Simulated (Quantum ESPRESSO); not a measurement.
# CdS (Hawleyite): Raman and infrared activity, part 2 of 3

Aim: Raman and infrared lines of CdS (Hawleyite).

Quantum ESPRESSO 8.0 development, patched; DFT LDA, scalar-relativistic, plane waves, PseudoDojo norm-conserving pseudopotentials.

So far. Step 2 (A first look): A gap of 0.86 eV opens on this mesh, so the crystal is taken as an insulator; the start stands at -2.4 GPa. Step 4 (Ground state): The cell stands at -0.046 GPa, close enough for phonons. The relaxed cell has a = 5.760 Å (conventional setting).

### 5. Linear response at Γ

At q = 0 one unit cell holds all displacements; symmetry groups them into irreducible representations that are solved one by one. The response to a field gives ε∞ and the Born charges, which polar modes need. Third-order response adds the Raman tensors.

The input, ph.in:

```
phonons
&inputph
   prefix = 'x'
   outdir = './tmp'
   fildyn = 'g.dyn'
   tr2_ph = 1.0d-18
   epsil = .true.
   lraman = .true.
   elop = .true.
/
0.000000000000 0.000000000000 0.000000000000
```

Run with:

```bash
OMP_NUM_THREADS=1 mpirun -n 4 ph.x -nk 4 -in ph.in > ph.out
```

The log of the run:

```text
[banners, grids, parts of the stress and lines that vanish by symmetry left out]
[banner, memory and clock lines left out]
Program PHONON v.8.0dev

     Dynamical matrices for q-points given in input
     (   1q-points):
       N         xq(1)         xq(2)         xq(3)
       1   0.000000000   0.000000000   0.000000000

     ./tmp/x.save/

     IMPORTANT: XC functional enforced from input :
     Exchange-correlation= PW
                           (   1   4   0   0   0   0   0)
     Any further DFT definition will be discarded
     Please, verify this is what you really want

     In Cd.upf r*V + 2Z of the local potential adds  1.5E-02 Ry bohr^3 between 6 and 10 bohr.
     Times the mean valence density, that enters the energy per atom

     G-vector sticks info

     Reading collected, re-writing distributed wavefunctions in ./tmp/

     Number and degeneracy of irreps per q-point
       N         xq(1)         xq(2)         xq(3)   N irreps
       1   0.000000000   0.000000000   0.000000000       2
        3   3

     Calculation of q =    0.0000000   0.0000000   0.0000000

     phonons

     bravais-lattice index     =            2
     lattice parameter (alat)  =      10.8842  a.u.
     unit-cell volume          =     322.3527 (a.u.)^3
     number of atoms/cell      =            2
     number of atomic types    =            2
     kinetic-energy cut-off    =     102.0000  Ry
     charge density cut-off    =     408.0000  Ry
     convergence threshold     =      1.0E-18
     beta                      =       0.7000
     number of iterations used =            4
     Exchange-correlation= PW
                           (   1   4   0   0   0   0   0)

     celldm(1)=   10.88422  celldm(2)=    0.00000  celldm(3)=    0.00000
     celldm(4)=    0.00000  celldm(5)=    0.00000  celldm(6)=    0.00000

     crystal axes: (cart. coord. in units of alat)
               a(1) = ( -0.5000  0.0000  0.5000 )
               a(2) = (  0.0000  0.5000  0.5000 )
               a(3) = ( -0.5000  0.5000  0.0000 )

     reciprocal axes: (cart. coord. in units 2 pi/alat)
               b(1) = ( -1.0000 -1.0000  1.0000 )
               b(2) = (  1.0000  1.0000  1.0000 )
               b(3) = ( -1.0000  1.0000 -1.0000 )

     Atoms inside the unit cell:

     Cartesian axes

     site n.  atom      mass           positions (alat units)
        1  Cd    112.4140   tau(    1) = (    0.00000    0.00000    0.00000  )
        2  S      32.0600   tau(    2) = (   -0.25000    0.25000    0.25000  )

     Computing dynamical matrix for
                    q = (   0.0000000   0.0000000   0.0000000 )

     25 Sym.Ops. (with q -> -q+G )

     G cutoff = 1224.3192  (  44975 G-vectors)     FFT grid: ( 50, 50, 50)
     number of k points=    29
                       cart. coord. in units 2pi/alat
        k(    1) = (   0.0000000   0.0000000   0.0000000), wk =   0.0039062
        k(    2) = (  -0.1250000   0.1250000  -0.1250000), wk =   0.0312500
        k(    3) = (  -0.2500000   0.2500000  -0.2500000), wk =   0.0312500
        [... further k-points left out ...]

     PseudoPot. # 1 for Cd read from file:
     ./pseudo/Cd.upf
     Pseudo is Norm-conserving + core correction, Zval = 20.0

     PseudoPot. # 2 for S  read from file:
     ./pseudo/S.upf
     Pseudo is Norm-conserving + core correction, Zval =  6.0

     Mode symmetry, T_d (-43m)  point group:

     Electric field:
     Dielectric constant
     Born effective charges as d Force / d E
     Raman tensor
     Electro-optic tensor

     Atomic displacements:
     There are    2 irreducible representations

     Representation     1      3 modes -  To be done

     Representation     2      3 modes -  To be done

     Alpha used in Ewald sum =   2.8000

     Electric Fields Calculation

     The passes end when |ddv_scf|^2 is under  4.4E-20 (on this mesh; tr2_ph alone asks  1.0E-18)

      iter #   1   av.it.:   8.8
      thresh= 1.000E-02 alpha_mix =  0.700 |ddv_scf|^2 =  5.113E-08

      [... iterations left out ...]
      iter #   9   av.it.:  19.1
      thresh= 4.006E-11 alpha_mix =  0.700 |ddv_scf|^2 =  3.755E-21

     End of electric fields calculation

          Dielectric constant in cartesian axis

          (       7.434760176      -0.000000000       0.000000000 )
          (       0.000000000       7.434760176       0.000000000 )
          (      -0.000000000       0.000000000       7.434760176 )

          Effective charges (d Force / dE) in cartesian axis without acoustic sum rule applied (asr)

           atom    1  Cd    Mean Z*:        2.15774
      Ex  (        2.15774       -0.00000       -0.00000 )
      Ey  (       -0.00000        2.15774        0.00000 )
      Ez  (       -0.00000        0.00000        2.15774 )
           atom    2  S     Mean Z*:       -2.18460
      Ex  (       -2.18460       -0.00000       -0.00000 )
      Ey  (       -0.00000       -2.18460        0.00000 )
      Ez  (        0.00000        0.00000       -2.18460 )

          Effective charges Sum: Mean:       -0.02686
             -0.02686       -0.00000       -0.00000
             -0.00000       -0.02686        0.00000
             -0.00000        0.00000       -0.02686

          Effective charges (d Force / dE) in cartesian axis with asr applied:
           atom    1  Cd    Mean Z*:        2.17117
      E*x (        2.17117       -0.00000       -0.00000 )
      E*y (       -0.00000        2.17117        0.00000 )
      E*z (       -0.00000       -0.00000        2.17117 )
           atom    2  S     Mean Z*:       -2.17117
      E*x (       -2.17117        0.00000        0.00000 )
      E*y (        0.00000       -2.17117        0.00000 )
      E*z (        0.00000        0.00000       -2.17117 )

     Calling punch_plot_e
     Writing on file  drho

     Computing Pc [DH,Drho] |psi>

     Derivative coefficient:  0.001000    Threshold: 1.00E-12
     Message from routine dhdrhopsi:
     some bands at k + dk did not converge to eth_ns: the Raman tensors may be inaccurate, compare with a run at another eth_ns or dek
     Non-scf  u_k: avg # of iterations = 25.9
     Non-scf Du_k: avg # of iterations = 43.0

          Dielectric constant from finite-differences

          (       7.433347125       0.000000000       0.000000000 )
          (       0.000000000       7.433347125       0.000000000 )
          (       0.000000000       0.000000000       7.433347125 )

              Electro-optic tensor is defined as
            the derivative of the dielectric tensor
              with respect to one electric field
                 units are Rydberg a.u.

            to obtain the static chi^2 multiply by 1/2

            to convert to pm/Volt multiply per 2.7502

          Electro-optic tensor in cartesian axis:

          (      -0.000000000      -0.000000000      -0.000000000 )
          (       0.000000000       0.000000000     -35.762981211 )
          (      -0.000000000     -35.762981211      -0.000000000 )

          (       0.000000000       0.000000000     -35.762981211 )
          (       0.000000000       0.000000000      -0.000000000 )
          (     -35.762981211      -0.000000000      -0.000000000 )

          (      -0.000000000     -35.762981211      -0.000000000 )
          (     -35.762981211      -0.000000000      -0.000000000 )
          (      -0.000000000      -0.000000000       0.000000000 )

          Electro-optic tensor: contribution #   1

          (      -0.000000000       0.000000000      -0.000000000 )
          (      -0.000000000      -0.000000000     -35.479407858 )
          (       0.000000000     -35.479407858      -0.000000000 )

          (      -0.000000000       0.000000000     -35.479407858 )
          (       0.000000000       0.000000000      -0.000000000 )
          (     -35.479407858      -0.000000000       0.000000000 )

          (      -0.000000000     -35.479407858       0.000000000 )
          (     -35.479407858      -0.000000000       0.000000000 )
          (       0.000000000       0.000000000      -0.000000000 )

          Electro-optic tensor: contribution #   2

          (      -0.000000000       0.000000000      -0.000000000 )
          (      -0.000000000       0.000000000      -0.283573353 )
          (      -0.000000000      -0.283573353      -0.000000000 )

          (      -0.000000000      -0.000000000      -0.283573353 )
          (      -0.000000000       0.000000000       0.000000000 )
          (      -0.283573353       0.000000000      -0.000000000 )

          (      -0.000000000      -0.283573353      -0.000000000 )
          (      -0.283573353      -0.000000000       0.000000000 )
          (      -0.000000000       0.000000000      -0.000000000 )

     Computing Second order response

      iter #   1   av.it.:  15.1
      thresh= 1.000E-02 alpha_mix =  0.700 |ddv_scf|^2 =  2.274E-06

      [... iterations left out ...]
      iter #  14   av.it.:  19.8
      thresh= 1.358E-11 alpha_mix =  0.700 |ddv_scf|^2 =  5.626E-22

          Raman tensor (au^-1) in cartesian axis

           atom      1
          (       0.000000000       0.000000000       0.000000000 )
          (       0.000000000      -0.000000000      -0.238987696 )
          (       0.000000000      -0.238987696      -0.000000000 )

          (      -0.000000000       0.000000000      -0.238987696 )
          (      -0.000000000      -0.000000000       0.000000000 )
          (      -0.238987696       0.000000000      -0.000000000 )

          (       0.000000000      -0.238987696       0.000000000 )
          (      -0.238987696       0.000000000       0.000000000 )
          (       0.000000000       0.000000000       0.000000000 )

           atom      2
          (       0.000000000      -0.000000000       0.000000000 )
          (      -0.000000000      -0.000000000       0.233355081 )
          (      -0.000000000       0.233355081      -0.000000000 )

          (       0.000000000      -0.000000000       0.233355081 )
          (       0.000000000       0.000000000       0.000000000 )
          (       0.233355081      -0.000000000       0.000000000 )

          (      -0.000000000       0.233355081      -0.000000000 )
          (       0.233355081       0.000000000       0.000000000 )
          (       0.000000000       0.000000000      -0.000000000 )

     Raman tensor (A^2)

     atom #    1    pol.  1
      0.370508027841E-14      0.377153911748E-14      0.230944465784E-14
      0.372169498818E-14     -0.332294195373E-15     -0.171671937551E+01
      0.225960052854E-14     -0.171671937551E+01     -0.192730633316E-14
     atom #    1    pol.  2
     -0.435305395939E-14      0.564900132134E-15     -0.171671937551E+01
     -0.142886504010E-14     -0.764276649358E-15      0.963653166582E-15
[...]
atom #    1    pol.  3
[...]
atom #    2    pol.  1
[...]
atom #    2    pol.  2
[...]
atom #    2    pol.  3
[...]
0.415367744216E-16      0.556592777250E-15     -0.155347536337E-14

     Representation #   1 modes #   1   2   3

     Self-consistent Calculation

     The passes end when |ddv_scf|^2 is under  4.4E-20 (on this mesh; tr2_ph alone asks  1.0E-18)

      iter #   1   av.it.:   8.8
      thresh= 1.000E-02 alpha_mix =  0.700 |ddv_scf|^2 =  8.989E-08

      [... iterations left out ...]
      iter #   8   av.it.:  19.4
      thresh= 3.110E-10 alpha_mix =  0.700 |ddv_scf|^2 =  4.257E-20

     End of self-consistent calculation

     Convergence has been achieved

     Representation #   2 modes #   4   5   6

     Self-consistent Calculation

     The passes end when |ddv_scf|^2 is under  4.4E-20 (on this mesh; tr2_ph alone asks  1.0E-18)

      iter #   1   av.it.:  13.1
      thresh= 1.000E-02 alpha_mix =  0.700 |ddv_scf|^2 =  4.824E-06

      [... iterations left out ...]
      iter #  10   av.it.:  18.9
      thresh= 2.281E-11 alpha_mix =  0.700 |ddv_scf|^2 =  5.787E-22

     End of self-consistent calculation

     Convergence has been achieved

     Number of q in the star =    1
     List of q in the star:
          1   0.000000000   0.000000000   0.000000000

          Dielectric constant in cartesian axis

          (       7.434760176      -0.000000000       0.000000000 )
          (       0.000000000       7.434760176       0.000000000 )
          (      -0.000000000       0.000000000       7.434760176 )

          Effective charges (d Force / dE) in cartesian axis without acoustic sum rule applied (asr)

           atom    1  Cd    Mean Z*:        2.15774
      Ex  (        2.15774       -0.00000       -0.00000 )
      Ey  (       -0.00000        2.15774        0.00000 )
      Ez  (       -0.00000        0.00000        2.15774 )
           atom    2  S     Mean Z*:       -2.18460
      Ex  (       -2.18460       -0.00000       -0.00000 )
      Ey  (       -0.00000       -2.18460        0.00000 )
      Ez  (        0.00000        0.00000       -2.18460 )

          Effective charges Sum: Mean:       -0.02686
             -0.02686       -0.00000       -0.00000
             -0.00000       -0.02686        0.00000
             -0.00000        0.00000       -0.02686

          Effective charges (d Force / dE) in cartesian axis with asr applied:
           atom    1  Cd    Mean Z*:        2.17117
      E*x (        2.17117       -0.00000       -0.00000 )
      E*y (       -0.00000        2.17117        0.00000 )
      E*z (       -0.00000       -0.00000        2.17117 )
           atom    2  S     Mean Z*:       -2.17117
      E*x (       -2.17117        0.00000        0.00000 )
      E*y (        0.00000       -2.17117        0.00000 )
      E*z (        0.00000        0.00000       -2.17117 )

     Diagonalizing the dynamical matrix

     q = (    0.000000000   0.000000000   0.000000000 )

 **************************************************************************
     freq (    1) =      -0.020545 [THz] =      -0.685296 [cm-1]
     freq (    2) =      -0.020545 [THz] =      -0.685296 [cm-1]
     freq (    3) =      -0.020545 [THz] =      -0.685296 [cm-1]
     freq (    4) =       7.311720 [THz] =     243.892731 [cm-1]
     freq (    5) =       7.311720 [THz] =     243.892731 [cm-1]
     freq (    6) =       7.311720 [THz] =     243.892731 [cm-1]
 **************************************************************************

     Mode symmetry, T_d (-43m)  point group:

     freq (   1-   3) =         -0.7  [cm-1]   --> T_2  G_15 P_4   I+R
     freq (   4-   6) =        243.9  [cm-1]   --> T_2  G_15 P_4   I+R
```

Elapsed: 22 min, on 4 MPI ranks of Intel Xeon at 2.70GHz, shared host; 89 min of CPU time.

Read from the output:

- miss of the charge sum rule: 0.02686 e
- largest acoustic frequency at the zone centre before the sum rule: -0.69 cm⁻¹
- highest optical zone-centre mode (no LO-TO term): 243.9 cm⁻¹
- lowest optical zone-centre mode: 243.9 cm⁻¹
- mean high-frequency dielectric constant: 7.435
- largest Born charge in size (third of the trace): 2.185 e

Born charge (rows field, columns displacement), before the sum rule (e), principal values of the symmetric part by kind of site:

```csv
atom,atoms with these values,low,middle,high,mean
Cd1,1,2.16,2.16,2.16,2.16
S2,1,-2.18,-2.18,-2.18,-2.18
```

In full for S2:

```
-2.18  0.00  0.00
 0.00 -2.18  0.00
 0.00  0.00 -2.18
```

High-frequency dielectric tensor:

```
7.43 0.00 0.00
0.00 7.43 0.00
0.00 0.00 7.43
```

The acoustic modes at Γ come out as far as 0.7 cm⁻¹ from zero, where they should vanish, a small numerical error; the Born charges miss their sum rule by 0.027 e, which is fair.

### 6. Modes with the sum rule

A rigid shift of the crystal must cost nothing, but grids and finite bases break this; the acoustic sum rule is imposed before the matrix is diagonalised again. With Born charges the intensities follow, and the static dielectric tensor.

The input, dynmat.in:

```
&input
   fildyn = 'g.dyn'
   asr = 'simple'
   fileig = 'dynmat.eig'
   lperm = .true.
/
```

Run with:

```bash
dynmat.x -in dynmat.in > dynmat.out
```

The log of the run:

```text
[banner, memory and clock lines left out]
Program DYNMAT v.8.0dev

     Reading Dynamical Matrix from file g.dyn
     ...Force constants read
     ...epsilon and Z* read
     ...Raman cross sections read
     A direction for q was not specified:TO-LO splitting will be absent

     Polarizability (A^3 units)
     multiply by 0.317973 for Clausius-Mossotti correction (not under assume_isolated = 'mt')
        24.460046    0.000000   -0.000000
        -0.000000   24.460046    0.000000
         0.000000    0.000000   24.460046

     IR activities are in (D/A)^2/amu units
     Raman activities are in A^4/amu units
     multiply Raman by 0.010223 for Clausius-Mossotti correction (not under assume_isolated = 'mt')

# mode   [cm-1]    [THz]      IR          Raman   depol.fact
    1      0.00    0.0000    0.0000         0.0002    0.7500
    2      0.00    0.0000    0.0000         0.0002    0.7500
    3      0.00    0.0000    0.0000         0.0002    0.7500
    4    243.90    7.3118    4.3598         2.3908    0.7500
    5    243.90    7.3118    4.3598         2.3908    0.7500
    6    243.90    7.3118    4.3598         2.3908    0.7500

Electronic dielectric permittivity tensor (relative, adimensional)
         7.434760    0.000000   -0.000000
        -0.000000    7.434760    0.000000
         0.000000    0.000000    7.434760

 ... with zone-center polar mode contributions
        10.707227    0.000000    0.000000
         0.000000   10.707227    0.000000
         0.000000    0.000000   10.707227
```

Wall time 0.71 s (1 thread).

Numbers from this step:

| Quantity | Value |
| --- | --- |
| mean static dielectric constant | 10.71 |

Unit eigenvectors of the mass-weighted matrix after the sum rule; no LO-TO term. The modes at Γ (shares of kinetic energy by element, %):

```csv
mode,frequency (cm⁻¹),symmetry,Cd %,S %
1,0.0,acoustic,78,22
2,0.0,acoustic,78,22
3,0.0,acoustic,78,22
4,243.9,T2,22,78
5,243.9,T2,22,78
6,243.9,T2,22,78
```

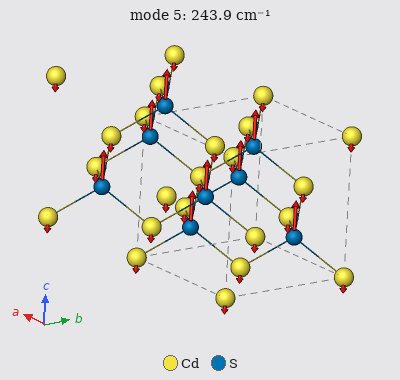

Displacement patterns of mode 5 at Γ; arrows are exaggerated. Bonds to atoms that aren't drawn are left out. 2×1×1 conventional cells are drawn. Some periodic images of atoms are drawn too.

Degenerate modes summed, no LO-TO term. Infrared lines, with heights relative to the strongest:

| position (cm⁻¹) | lines merged | label | IR intensity, relative |
| --- | --- | --- | --- |
| 244 | 3 | T2 | 100 |

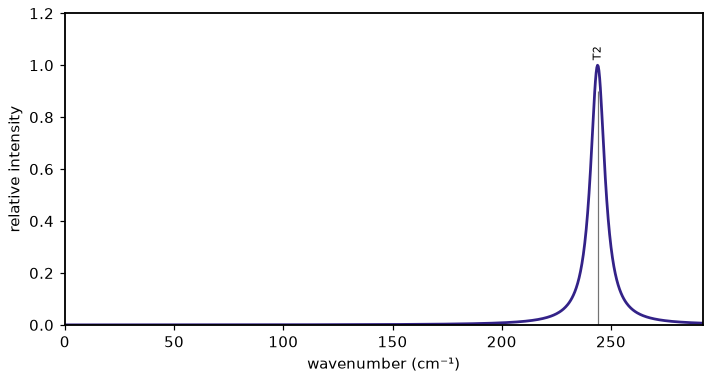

The infrared spectrum, broadened with Lorentzians of width 8 cm⁻¹; bars mark the lines.

(Continued in part 3 of 3.)

[Host names and launcher messages were left out of these logs when they were recorded.]

[Logs are printed without paths, hosts, clocks, repeated set-up lines and the standing remarks that a program may print on its own settings, such as how far it seeks lower states.]

[Hosts, paths, dates, database ids (printed as entryN), source tags and the programs' standing remarks are cut or masked in the printed files.]
